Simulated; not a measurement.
**Run report: C$_{2}$H$_{2}$OS, single-point calculation**

C$_{2}$H$_{2}$OS, computed with RKS r2SCAN-D4/def2-TZVPP.

The geometry comes from this level: PBE0-D4/def2-TZVP.

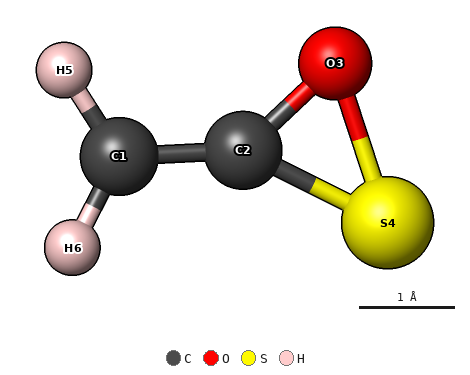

**Figure 1.** The input geometry (ball-and-stick view, seen at a tilt; atoms are numbered from 1 in the order of the input).

**Results in brief**

- outcome: converged
- total energy: −14985.3035 eV
- mean-field energy: −14985.2769 eV
- dispersion energy: −0.0266 eV
- SCF solution under orbital rotations: stable
- hardware: 2 threads of Arm Neoverse V2, 95 GiB of memory available, shared host
- wall time: 3.5 s (CPU time 6.6 s)
- peak memory: 0.18 GiB

**Input**
```yaml
crystal:
  periodic: [false, false, false]
  atoms:
    - {symbol: C, position_ang: [0.595547, 0.309653, 0.341938]}
    - {symbol: C, position_ang: [-0.271094, -0.478030, -0.249664]}
    - {symbol: O, position_ang: [-1.137095, -1.449564, 0.053583]}
    - {symbol: S, position_ang: [-1.070743, -1.026406, -1.660867]}
    - {symbol: H, position_ang: [0.743060, 0.243973, 1.411806]}
    - {symbol: H, position_ang: [1.161947, 1.023394, -0.236562]}
basis:
  gaussian: {orbitals: def2-TZVPP}
hamiltonian: {xc: r2scan, dispersion: d4}
```

Run as:
```bash
dft run in.yaml --threads 2 --pin off --events-out ev --progress --plain --max-ram 4352MiB
```

**Log**
```
Functional definition: r2SCAN
  name "r2SCAN"
  cite "Furness, Kaplan, Ning, Perdew & Sun, J. Phys. Chem. Lett. 11, 8208 (2020) doi:10.1021/acs.jpclett.0c02405"
  cite "Furness, Kaplan, Ning, Perdew & Sun, J. Phys. Chem. Lett. 11, 9248 (2020) doi:10.1021/acs.jpclett.0c03077"
  parent r2scan
  parameter k0 = 0.174
  parameter k1 = 0.065
  parameter a1 = 4.9479
  exchange = r2scan_x(k0 = k0, k1 = k1, a1 = a1)
  correlation = r2scan_c
913 factors; their error is unknown
mean field evaluation 1: about -14973.7879 eV, gradient 7.0e1 eV
mean field evaluation 2: about -14916.2457 eV, gradient 1.5e2 eV
mean field evaluation 4: about -14984.8155 eV, gradient 1.6e1 eV
mean field evaluation 8: about -14985.2895 eV, gradient 1.5e-1 eV
mean field evaluation 16: about -14985.2769 eV, gradient 6.3e-4 eV
mean field -14985.27689573 eV, -550.6987685327 hartree, gradient 5.5e-5 eV, S^2 0.000000; 0 other end points of the search recorded, 0 dependent functions left out
reference -14985.27690447 eV, -550.6987688539 hartree; 19, 19 occupied and 144, 144 virtual orbitals, 913 factors
Total energy: -14985.30348812 eV, -550.6997457849 hartree
```
